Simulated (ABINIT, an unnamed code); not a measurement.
Two runs on BeTe (F-43m).

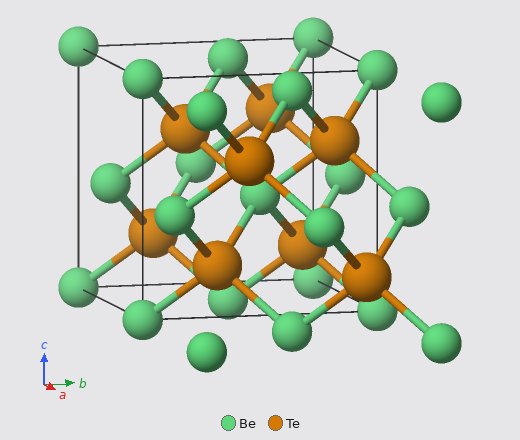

The structure (beryllium green, tellurium orange). Bonds to atoms that aren't drawn are left out. 2×1×1 conventional cells are drawn. Some periodic images of atoms are drawn too.

The structure is cubic, space group F-43m (No. 216). The conventional cell has a = 5.663 Å, b = 5.663 Å, c = 5.663 Å, α = 90.00°, β = 90.00°, γ = 90.00°. Be has 4 Te at 2.45 Å nearest. Nearest to Te lie 4 Be at 2.45 Å. Farther neighbours and most contacts between anions are not listed.

```
Be Te
1.0
     0.00000    2.83146    2.83146
     2.83146    0.00000    2.83146
     2.83146    2.83146    0.00000
Be Te
1 1
Direct
  0.00000 0.00000 0.00000
  0.75000 0.75000 0.75000
```

The cell and positions are those that the Materials Project relaxed with its own functionals (PBE, PBE+U or r2SCAN), kept fixed. Spin-orbit coupling is left out unless a run names it.

The first (ABINIT, G0W0 on PBE, norm-conserving files, 6×6×6 mesh, 180 bands, screening to 212.2 eV, Godby-Needs plasmon pole) moved the gap on the mesh from 2.03 eV to 2.87 eV.

Q: What gap does the second give (unnamed code, G0W0 on PBE, norm-conserving files, 6×6×6 mesh, 180 bands, screening to 212.25 eV, Godby-Needs plasmon pole)?

2.91 eV, that is +0.03 eV from the first. The unnamed code solves the quasiparticle equation, where the first program linearises it; linearised, the unnamed code gives 2.910 eV. The starting gaps are 2.027 eV and 2.027 eV, so the corrections differ by +0.033 eV. No run here separates the causes.

In the G0W0 run levels were corrected at 2 k points alone, so a gap called «on the mesh» is the least over those, and an edge elsewhere would be missed.

The many-body steps are scalar-relativistic: spin-orbit coupling is not in them.

Wall times in the study that this comes from, which may hold more runs than are used here (PBE, BeTe, 2 atoms, k-mesh 6×6×6), on shared hosts:

| program | run | cutoff | bands | empty bands | screening cutoff | frequencies | hardware | wall time |
| --- | --- | --- | --- | --- | --- | --- | --- | --- |
| unnamed code | G0W0 | 1333.4 eV | – | 166 | 212.2 eV | plasmon pole | 8 threads of Arm Neoverse N1 | 1.8 min |

Each time is that of one step. Some steps read the files of earlier runs, which need not all be listed here.

[Paths, hosts, dates, memory and timing lines, banners, echoed tables and standing remarks are left out of the program output.]

[Logs are printed without paths, hosts, clocks, repeated set-up lines and the standing remarks that a program may print on its own settings, such as how far it seeks lower states.]

[Runs of the session that timed out or met a known fault of the program may be left out.]

[Hosts, paths, dates, database ids (printed as entryN), source tags and the programs' standing remarks are cut or masked in the printed files.]

[G0W0 gaps are taken among the corrected bands and points alone; a level outside them can change the order at an edge.]

[Where the unnamed code stands beside ABINIT at settings called matched, ABINIT's density can come from a denser mesh and the files from another edition; pairs whose starting gaps differed by over 0.03 eV were left out, so agreement reads better than it is.]
